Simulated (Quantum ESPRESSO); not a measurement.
# Atoms in CsH

CsH (space group Pm3̄m, No. 221), with a = 3.630 Å. The picture shows the structure after relaxing cell and atoms with LDA in Quantum ESPRESSO.

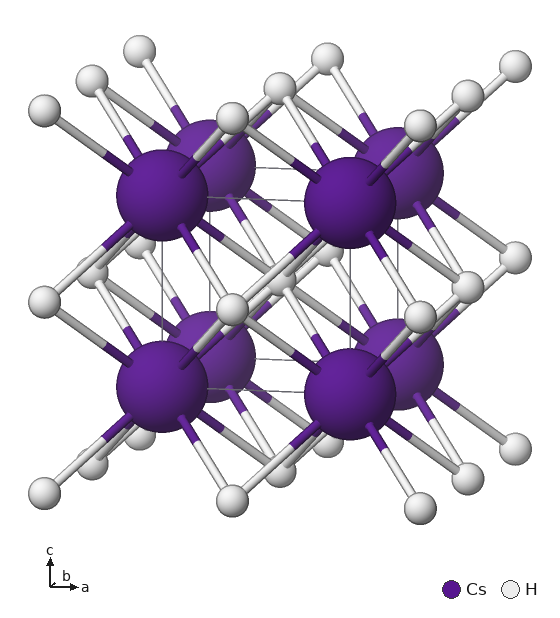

Atoms beyond the cell are drawn where they complete the neighbours of those inside.

## Exercises

1. How many H atoms surround each Cs, and how are they arranged?
2. And seen from H: to which atoms is it bound?
3. Which formula do these two numbers give?

## Answers

1. Eight H, at the corners of a regular cube, 3.14 Å away.
2. To eight Cs.
3. Each Cs has 8 bonds to H and each H has 8 to Cs, so there is 8/8 = 1 H for each Cs: CsH.

Whether CsH takes this structure at room conditions isn't tested here.

Run time: 11 s on 4 MPI ranks of Arm Neoverse V1, shared host (Quantum ESPRESSO's pw.x, cell relaxation, LDA, CsH, 2 atoms, k-mesh 6×6×6, cutoff 40 Ry).

[This study's Quantum ESPRESSO runs used version 7.5.]
